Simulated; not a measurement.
# Single-point calculation of AlPH3F

System: AlPH3F, SMILES [F][AlH][PH2].
Method: RKS PBE0-D4/def2-SVP.

The geometry comes from this level: PBE0-D4/def2-TZVP.

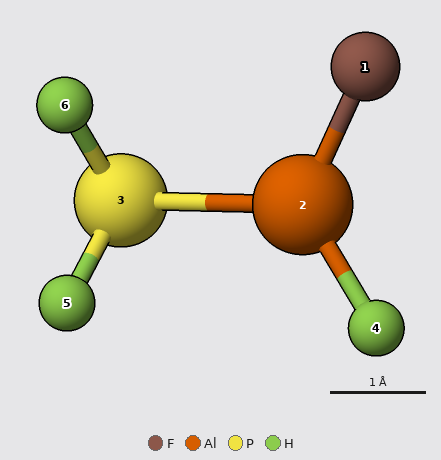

*The structure (ball-and-stick view, seen at a tilt; atoms are numbered from 1 in the order of the input). Sticks mark near contacts.*

Bond lengths as drawn: Al–F 1.65 Å, Al–H 1.58 Å, Al–P 2.31 Å and H–P 1.42 Å.

## Input
```yaml
crystal:
  periodic: [false, false, false]
  atoms:
    - {symbol: F, position_ang: [-1.538455, -1.294297, 0.938669]}
    - {symbol: Al, position_ang: [-0.479445, -0.790567, -0.223911]}
    - {symbol: P, position_ang: [1.247196, 0.596294, 0.445253]}
    - {symbol: H, position_ang: [-0.678858, -1.366517, -1.679058]}
    - {symbol: H, position_ang: [1.125754, 1.381103, -0.734839]}
    - {symbol: H, position_ang: [0.365808, 1.409984, 1.207786]}
basis:
  gaussian: {orbitals: def2-SVP}
hamiltonian: {xc: pbe0, dispersion: d4}
output: {orbitals: {seedname: orbitals}}
```

Hardware: 2 threads of Intel Xeon @ 2.60GHz, 23 GiB of memory available, shared host.

Launched with:
```bash
dft run in.yaml --threads 2 --pin off --events-out ev --progress --plain --max-ram 4352MiB
```

## The program's output
```
Functional definition: PBE0
  name "PBE0"
  cite "Adamo & Barone, J. Chem. Phys. 110, 6158 (1999) doi:10.1063/1.478522"
  cite "Perdew, Burke & Ernzerhof, Phys. Rev. Lett. 77, 3865 (1996) doi:10.1103/PhysRevLett.77.3865"
  parent pbe
  parameter a = 0.25
  parameter kappa = 0.804
  parameter beta = 0.06672455060314922
  exchange = (1 - a)*pbe_x(kappa = kappa, mu = beta*pi^2/3) + a*exact_x
  correlation = pbe_c(beta = beta)
601 factors; integrals over basis functions are off by at most 9.9e-4 eV
mean field evaluation 1: about -18634.7505 eV, gradient 3.5e1 eV
mean field evaluation 2: about -18631.3980 eV, gradient 5.9e1 eV
mean field evaluation 4: about -18636.8339 eV, gradient 1.2e0 eV
mean field evaluation 8: about -18636.9070 eV, gradient 6.1e-2 eV
mean field -18636.90705346 eV, -684.8937016654 hartree, gradient 7.9e-5 eV, S^2 0.000000; 0 other end points of the search recorded, 0 dependent functions left out
reference -18636.90708028 eV, -684.8937026511 hartree; 20, 20 occupied and 45, 45 virtual orbitals, 601 factors
Total energy: -18636.99043161 eV, -684.8967657559 hartree
```

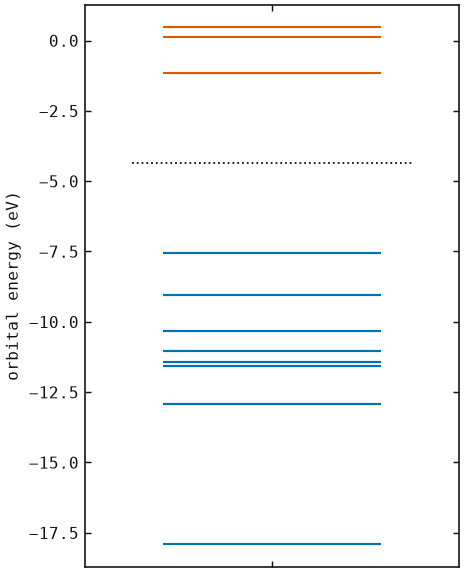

*Orbital energies near the frontier; the dotted line parts filled from empty levels, and levels within 0.02 eV of each other stand side by side.*

Highest filled −7.55 eV, lowest empty −1.14 eV, 6.41 eV apart.

## Key numbers

| quantity | value |
| --- | --- |
| outcome | converged |
| total energy | −18636.9904 eV |
| mean-field energy | −18636.9071 eV |
| dispersion energy | −0.0834 eV |
| SCF solution under orbital rotations | stable |
| HOMO | −7.55 eV |
| LUMO | −1.14 eV |
| wall time | 0.65 s (CPU time 1.2 s) |
| peak memory | 0.13 GiB |
